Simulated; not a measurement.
**Single-point calculation of ZrW$_{15}$S$_{32}$ (part 1 of 2)**

- system: ZrW$_{15}$S$_{32}$ (defect cell, 48 atoms in the cell)
- method: DFT PBE, scalar-relativistic, plane waves, PAW, spin-polarised

The structure derives from a Materials Project entry. Figures and captions count atoms from 1; the log counts them from 0 in places.

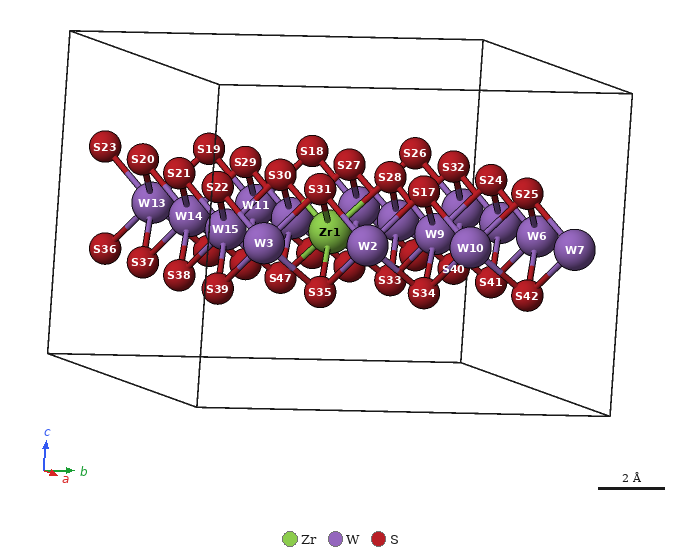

*The structure (ball-and-stick view of the cell of the calculation, with the vacuum cut short, seen slightly off an axis; atoms are numbered from 1 in the order of the input). An atom can appear more than once, as a periodic image.*

### The input
```yaml
crystal:
  lattice:
    - [6.367032, 11.028024, 0.0]
    - [12.734065, 0.0, 0.0]
    - [1.591758, 2.757006, -16.950578]
  atoms:
    - { symbol: Zr, position: [0.6667123399, 0.4164568301, 5.55999e-05] }
    - { symbol: W, position: [0.921378034, 0.4145732109, -1.96693e-05] }
    - { symbol: W, position: [0.921391509, 0.163641857, 9.853e-06] }
    - { symbol: W, position: [0.1666016371, 0.9163352609, -2.39097e-05] }
    - { symbol: W, position: [0.4158559666, 0.9182209684, -1.75363e-05] }
    - { symbol: W, position: [0.6669935516, 0.9163305861, -2.53015e-05] }
    - { symbol: W, position: [0.9161325636, 0.9176553759, -2.03368e-05] }
    - { symbol: W, position: [0.4139343517, 0.671179769, 1.68942e-05] }
    - { symbol: W, position: [0.6648093285, 0.6711583016, 2.7331e-06] }
    - { symbol: W, position: [0.9161177589, 0.6658200809, -2.29028e-05] }
    - { symbol: W, position: [0.1666112702, 0.4167093107, -2.19976e-05] }
    - { symbol: W, position: [0.4139541078, 0.4145793379, 1.45552e-05] }
    - { symbol: W, position: [0.1684154746, 0.1656409808, -2.92559e-05] }
    - { symbol: W, position: [0.4158676718, 0.1656428445, -1.21349e-05] }
    - { symbol: W, position: [0.6648611509, 0.1636720291, -7.966e-06] }
    - { symbol: W, position: [0.1679588346, 0.6658373492, -1.51266e-05] }
    - { symbol: S, position: [0.8100371974, 0.5828249138, 0.092074917] }
    - { symbol: S, position: [0.0600712492, 0.5835882236, 0.0923306791] }
    - { symbol: S, position: [0.0631093264, 0.3323047751, 0.0924810051] }
    - { symbol: S, position: [0.3100472487, 0.0831812979, 0.0932618329] }
    - { symbol: S, position: [0.5594428865, 0.081110389, 0.092482756] }
    - { symbol: S, position: [0.8100761882, 0.0836759011, 0.0920839798] }
    - { symbol: S, position: [0.0631449272, 0.081109934, 0.0924938054] }
    - { symbol: S, position: [0.5593788145, 0.8360419453, 0.0924960206] }
    - { symbol: S, position: [0.810793626, 0.8328519185, 0.0923172239] }
    - { symbol: S, position: [0.0600999771, 0.8328601509, 0.0923263467] }
    - { symbol: S, position: [0.3109853105, 0.5828728167, 0.092084634] }
    - { symbol: S, position: [0.5547091087, 0.593874195, 0.0932949021] }
    - { symbol: S, position: [0.3082462973, 0.3322994954, 0.0925061112] }
    - { symbol: S, position: [0.554728616, 0.3277442511, 0.0932886292] }
    - { symbol: S, position: [0.8208175615, 0.3277354788, 0.0932812015] }
    - { symbol: S, position: [0.3082115175, 0.8360737312, 0.0925018384] }
    - { symbol: S, position: [0.6013331743, 0.5938043628, 0.906784982] }
    - { symbol: S, position: [0.8560569853, 0.5828306566, 0.9078880659] }
    - { symbol: S, position: [0.8673505382, 0.3277433001, 0.9067747884] }
    - { symbol: S, position: [0.1093475988, 0.0811319076, 0.9074781899] }
    - { symbol: S, position: [0.3567067051, 0.0831848163, 0.9066885544] }
    - { symbol: S, position: [0.6056809612, 0.0811403751, 0.9074826843] }
    - { symbol: S, position: [0.8561383624, 0.0837256915, 0.9079045901] }
    - { symbol: S, position: [0.3545151381, 0.8360153053, 0.907481878] }
    - { symbol: S, position: [0.6056439642, 0.8360106465, 0.907483849] }
    - { symbol: S, position: [0.8569643941, 0.8328584848, 0.9076307786] }
    - { symbol: S, position: [0.1062513234, 0.5835881874, 0.9076262178] }
    - { symbol: S, position: [0.3570731076, 0.5828354107, 0.9079303612] }
    - { symbol: S, position: [0.1093458272, 0.3323208925, 0.9074627783] }
    - { symbol: S, position: [0.3545358734, 0.3323142229, 0.9074774266] }
    - { symbol: S, position: [0.6013610085, 0.3277928302, 0.9067711231] }
    - { symbol: S, position: [0.1062769491, 0.832843153, 0.9076279343] }
magnetization:
  spin_polarized: true
basis:
  ecutwfc: 420
  fft_grid_basis: typed
kpoints:
  mp_grid: { grid: [1, 1, 1] }
hamiltonian:
  xc: pbe
  pseudopotentials: { kind: paw }
scf:
  occupations: { method: gaussian, width: 0.05 }
  n_extra_bands: 18
output:
  forces: true
  stress: false
  eigenvalues: true
  bader: false
  write_density: false
  volumetric_format: npy
  populations: true
  band_densities:
    - { e_range: [-0.82, -0.21] }
    - { e_range: [0.21, 0.82] }
    - { e_range: [0.19, 0.25] }
    - { e_range: [-0.3, -0.19] }
    - { e_range: [-0.94, -0.55] }
    - { e_range: [-1.37, -1.14] }
  dos:
    e_range: [-30, 8]
    de: 0.02
    method: { smearing: { sigma: 0.03, scheme: gaussian } }
    projected: { site_lists: { S: [S], W: [W], Zr: [Zr] } }
checkpoint:
  read: start.run
  write: ck
  compress: false
  write_wavefunctions: false
  write_every: 100000
```

Machine: 4 threads of Arm Neoverse V1, 24 GiB of memory available, shared host.

Launched with:
```bash
dft run input.yaml --threads 4 --pin off --max-ram 10240MiB --backend cpu --events-out ev --progress --plain --runs-dir out
```

### What the program printed
```
Warning: checkpoint.read: spin seed differs: saved 266939dbe66f…, current 083a080d8c0e…; the loaded state replaces the seed-built initial guess (but the starting_ns of a DFT+U solve that opens without the state's occupation matrices), so the run may converge into the producing seed's basin, or, where the symmetry group that follows from this deck's starting moments and starting_ns does not hold the saved magnetisation, lose that magnetisation at its first build. Where atoms have moved since the state was saved, this difference can also decide whether moments are moved with them. A self-consistent run of this deck without the state starts from its starting moments and, under a DFT+U term, its starting_ns
scf.n_extra_bands = 18 over 207 filled bands (N_el = 414.0): the run solves 225 bands
Engine: dft, aarch64-unknown-linux-gnu
Pseudopotentials: kind: paw
Pseudopotential: Zr, paw, valence charge 12, recommended cutoff 420 eV (normal), Zr.paw
Pseudopotential: W, paw, valence charge 14, recommended cutoff 420 eV (normal), W.paw
Pseudopotential: S, paw, valence charge 6, recommended cutoff 420 eV (normal), S.paw
Functional definition: PBE
  parameter kappa = 0.804
  parameter beta = 0.06672455060314922
  exchange = pbe_x(kappa = kappa, mu = beta*pi^2/3)
  correlation = pbe_c(beta = beta)
Crystal: 48 atoms, lattice volume = 2380.396 Å³
Basis set: ecut = 420 eV, 46563 PW (Γ), exchange–correlation on 180×180×240 points (8 copies of the dense FFT grid, shifted against one another)
Bands: 225, of which v1, the nominal top of the filled ones, is band 207 counted from 1 (206 counted from 0)
Symmetry: 1 space group operations
Space group: P1 (ITA 1), of the structure as read, at distance tolerance 1.3e-4 Å
k-points: 1
Non-local potential: Zr, projectors of the file, l = 0: 3, l = 1: 2, l = 2: 2, l = 3: 2
Non-local potential: W, projectors of the file, l = 0: 3, l = 1: 2, l = 2: 2, l = 3: 1
Non-local potential: S, projectors of the file, l = 0: 2, l = 1: 2, l = 2: 2
PAW form: soft (Blöchl's): semilocal exchange-correlation on the pseudo side does not see the compensation charge
PAW one-centre angular grid: Zr, 590 points (default); XC on 64 Gauss nodes
PAW one-centre angular grid: W, 590 points (default); XC on 64 Gauss nodes
PAW one-centre angular grid: S, 110 points (default); XC on 64 Gauss nodes
Initial density: read from a saved state, or passed on in memory by an earlier SCF of this step, an earlier step, the calling program or the single point that the run made first
Stability of the state it starts from, as read at its close in the collinear treatment: not read negative (Ritz values of 1 − χ₀K, real part plus size of imaginary part, from 1.1 to 1.1, by its mixing steps under no symmetry); its run was given moments
Initial wavefunctions: pseudopotential atomic-orbital guess
Functional: x = pbe(κ = 0.804, μ = 0.2195149727645171), c = pbe(β = 0.06672455060314922)
iter 1 solved again at ethr=2.79e-7 eV; its pass at ethr=3.10e-3 eV (dr2=1.16e-3 eV) is discarded
SCF iter   1: F=—  HF=-188863.154316 eV  |F-HF|=—  |Δ(HF+E_count)|=         —  Δρ=8.54e-7 (↑8.45e-7 ↓8.54e-7)  dr2=1.46e-7  dr2_m=7.87e-11  M=0.000 μB ∫|m|=0.000 μB  β_m=0.30  ethr=2.79e-7  ⟨swp⟩=4.0  Hψ=3652  notcnv=0
eigensolver tolerance schedule: the retry pair's looser diagonalisation over-reported the residual by 7902.84 of it (diagonalisation noise at 2.48 of the residual, at the tolerance the schedule requests for it); recorded, not acted on — ethr = c·dr2/N_el stays at c = 1.0e-1
preconditioner: auto → Resta (q_TF=auto, 2.038 Å⁻¹)  ε∞=3.8  [insulator: Δε(μ)=0.446 eV  Ē_g=7.695 eV  σ=0.050 eV  W_gap=1.00  n_scr=330 (ndim 8)  ℏωp=12.9 eV  f_vac=0.610  D(μ)=0.00/eV (n_scr^D=0)  ε∞_Penn≈3.8  vacuum switching on, ρ_ref=4.3e-3 e/Å³]
spin=Collinear: Resta preconditioning applied to the charge; magnetization (m = ρ↑ − ρ↓) channel mixes plain (no charge-response kernel on spin).
SCF iter   2: F=—  HF=-188863.152772 eV  |F-HF|=—  |Δ(HF+E_count)|=   1.54e-3  Δρ=5.91e-7 (↑5.91e-7 ↓5.70e-7)  dr2=7.00e-8  dr2_m=5.02e-11  M=0.000 μB ∫|m|=0.000 μB  β_m=0.26  ethr=2.42e-11  ⟨swp⟩=11.0  Hψ=2940  notcnv=0
SCF iter   3: F=-188863.152772 eV  HF=-188863.152772 eV  |F-HF|=5.94e-9  |Δ(HF+E_count)|=   5.21e-9  Δρ=3.98e-7 (↑3.98e-7 ↓3.85e-7)  dr2=2.21e-8  dr2_m=4.00e-11  M=0.000 μB ∫|m|=0.000 μB  ethr=1.69e-11  ⟨swp⟩=2.0  Hψ=1134  notcnv=0
SCF 1 converged in 3 iterations: F = -188863.152772 eV  dr2 = 2.21e-8
  greatest PAW one-centre occupation: 1.000 electrons in one spin orbital (limit 2), on the W atom at site 9 (counted from 0), in its partial waves of l = 0
NSCF: frozen V_eff on 1 k-points
SCF converged after 3 iterations
Magnetization: 0.0000 μB (207.0000 up, 207.0000 down)
Absolute magnetization: 0.0000 μB (∫|ρ↑−ρ↓|, with the PAW one-centre terms)
Spin contamination: 0.0000 ħ² per cell (⟨S²⟩ above its minimum at these occupations)
Per-site moments (μB) at R_I (Å): [(1.4756705003185376e-6, 1.0373313477934056), (1.8157227374257707e-7, 0.9903190145680004), (-3.228064115123093e-7, 0.9903042518718949), (-9.14740776225944e-7, 0.9900986023055902), (-1.2464983105825713e-6, 0.9942397326787702), (-7.255895572515116e-7, 0.9901126109027629), (-7.570200765713164e-7, 0.992534305718286), (1.1408887282926697e-6, 0.9903763685284991), (-6.710772513612937e-8, 0.9903788300293292), (-8.350679415924949e-7, 0.9926112581712554), (-7.395508851099777e-7, 0.9901249398746853), (1.0921783481259967e-6, 0.9903059295542065), (-8.255330090596477e-7, 0.9942736355715422), (-9.131885406152265e-7, 0.994225749914114), (-6.575368464178251e-7, 0.9902760678871853), (-7.091700610135211e-7, 0.9925858344762528), (1.3785178738208378e-7, 0.9926112581712554), (1.682088421496184e-7, 0.9966330806595594), (1.0792577381275701e-7, 0.9901249398746853), (1.3348455603660428e-7, 0.994225749914114), (1.5621942945050585e-7, 0.9901459665904613), (2.2538036338182548e-7, 0.992534305718286), (1.6253384637069244e-7, 0.9901739152025018), (1.269443703572646e-7, 0.9901869633562654), (2.0019831573137e-7, 0.9966106448997213), (1.8797550359942387e-7, 0.996657770612227), (-6.916950392978579e-8, 0.9926206137913823), (-9.841005008603356e-8, 0.9915289241205935), (3.121576737326836e-8, 0.9901932358802273), (-5.4372380660800837e-8, 0.9915599919120061), (-6.587615081786753e-8, 0.991549780243334), (6.574495209983142e-8, 0.9900986023055902), (-1.0035712719594204e-7, 0.991343034910565), (1.3123871132817734e-7, 0.9926447446401853), (-7.112791744369716e-8, 0.9913978742927004), (1.6487367696540195e-7, 0.9901567976009683), (1.3470069474378242e-7, 0.9942745162494225), (1.583212299112729e-7, 0.9901757967911026), (2.2418587272187004e-7, 0.9925740282199075), (6.310948861220276e-8, 0.990120028753354), (1.2355339960487966e-7, 0.9901126109027629), (1.8977553872828203e-7, 0.9966140343880833), (1.6150853830089028e-7, 0.9966289125782662), (-6.950580937853997e-8, 0.9925858344762528), (1.1116234960685991e-7, 0.9901864846231364), (2.818824493538111e-8, 0.9901773335286637), (-4.994346337566803e-8, 0.9914048990284385), (1.8515181847768406e-7, 0.9966989585995836)]
Free energy (F): -188863.152772 eV
Harris-Foulkes:  -188863.152772 eV  (|F-HF|=5.94e-9)
Internal energy: -188863.152772 eV  (E = F + TS)
E sigma→0 (E₀):  -188863.152772 eV
Fermi energy:    0.300252 eV
--- Per-component energies (eV) ---
  E_band       = -7306.101366
  E_kinetic    = 10544.690441
  E_local      = -195830.322078  (includes V_loc(G=0)·N_el)
  E_nonlocal   = 995.689555
  E_hartree    = 92846.034731
  E_xc         = -7289.186476
  E_vxc        = -6592.141720  (∫ρ·V_xc dr)
  E_paw        = -150601.218129  (= ΣΔE_a)
  E_vpaw       = -2116.036129  (= ΣTr[D̂ρ^β])
  E_aug_tail   = -0.000887  (compensation charges beyond the density's cutoff)
  E_ewald      = 60471.160072
  E_smearing   = -0.000000  (= −TS)
  E_closure    = 0.000000  (closes the sum)
  Σ components = -188863.152772   (vs F -188863.152772, Δ=0.00e0)
```

Timing: the run behind this (48 atoms in its input, 3 SCF iterations) needed 4.1 min of wall time on 4 threads of Arm Neoverse V1. The machine was shared with other jobs. The program was a development build.
